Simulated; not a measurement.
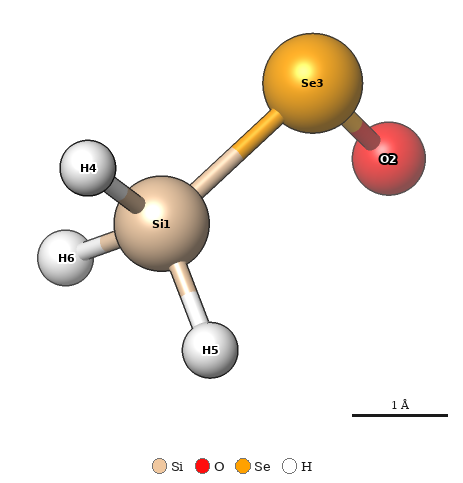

**Figure 1.** The structure (ball-and-stick view, seen at a tilt; atoms are numbered from 1 in the order of the input).

Single-point calculation, with input and output: SiH3SeO (charge −1)

System: SiH3SeO, charge −1.
Method: RKS B3LYP-D4/def2-TZVPPD.

The geometry comes from this level: PBE0-D4/def2-TZVPD.

The input
```yaml
crystal:
  periodic: [false, false, false]
  atoms:
    - {symbol: Si, position_ang: [-0.246797, 0.490871, -0.215339]}
    - {symbol: O, position_ang: [1.255522, -1.965154, 1.090236]}
    - {symbol: Se, position_ang: [-0.045879, -1.756958, -0.021838]}
    - {symbol: H, position_ang: [-1.364206, 0.803896, -1.171508]}
    - {symbol: H, position_ang: [0.967692, 1.204821, -0.740022]}
    - {symbol: H, position_ang: [-0.566322, 1.222525, 1.058471]}
basis:
  gaussian: {orbitals: "def2-TZVPPD.json"}
total_charge: -1
hamiltonian: {xc: {name: B3LYP}, dispersion: d4}
```

Hardware: 2 threads of Arm Neoverse V1, 23 GiB of memory available, shared host.

Command:
```bash
dft run in.yaml --threads 2 --pin off --events-out ev --progress --plain --max-ram 4352MiB
```

The program's output
```
Functional definition: B3LYP
  name "B3LYP"
  cite "Stephens, Devlin, Chabalowski & Frisch, J. Phys. Chem. 98, 11623 (1994) doi:10.1021/j100096a001"
  cite "Becke, Phys. Rev. A 38, 3098 (1988) doi:10.1103/PhysRevA.38.3098"
  cite "Lee, Yang & Parr, Phys. Rev. B 37, 785 (1988) doi:10.1103/PhysRevB.37.785"
  cite "Vosko, Wilk & Nusair, Can. J. Phys. 58, 1200 (1980) doi:10.1139/p80-159"
  parameter a0 = 0.2
  parameter ax = 0.72
  parameter ac = 0.81
  exchange = (1 - a0 - ax)*slater_x + ax*b88_x + a0*exact_x
  correlation = (1 - ac)*vwn_rpa_c + ac*lyp_c
1120 factors; their error is unknown
mean field evaluation 1: about -75324.1909 eV, gradient 3.4e1 eV
mean field evaluation 2: about -75312.3892 eV, gradient 8.6e1 eV
mean field evaluation 4: about -75326.2585 eV, gradient 3.7e0 eV
mean field evaluation 8: about -75326.5215 eV, gradient 3.4e-1 eV
mean field evaluation 16: about -75326.5216 eV, gradient 2.4e-5 eV
mean field -75326.52156784 eV, -2768.1986094678 hartree, gradient 2.4e-5 eV, S^2 0.000000; 0 other end points of the search recorded, 0 dependent functions left out
reference -75326.52184175 eV, -2768.1986195340 hartree; 30, 30 occupied and 166, 166 virtual orbitals, 1120 factors
Total energy: -75326.76438784 eV, -2768.2075329384 hartree
```

Results in brief

```json
{"quantity": "outcome", "value": "converged"}
{"quantity": "total energy", "value": "−75326.7644 eV"}
{"quantity": "mean-field energy", "value": "−75326.5218 eV"}
{"quantity": "dispersion energy", "value": "−0.2425 eV"}
{"quantity": "SCF solution under orbital rotations", "value": "stable"}
{"quantity": "wall time", "value": "4.3 s (CPU time 8.3 s)"}
{"quantity": "peak memory", "value": "0.48 GiB"}
```
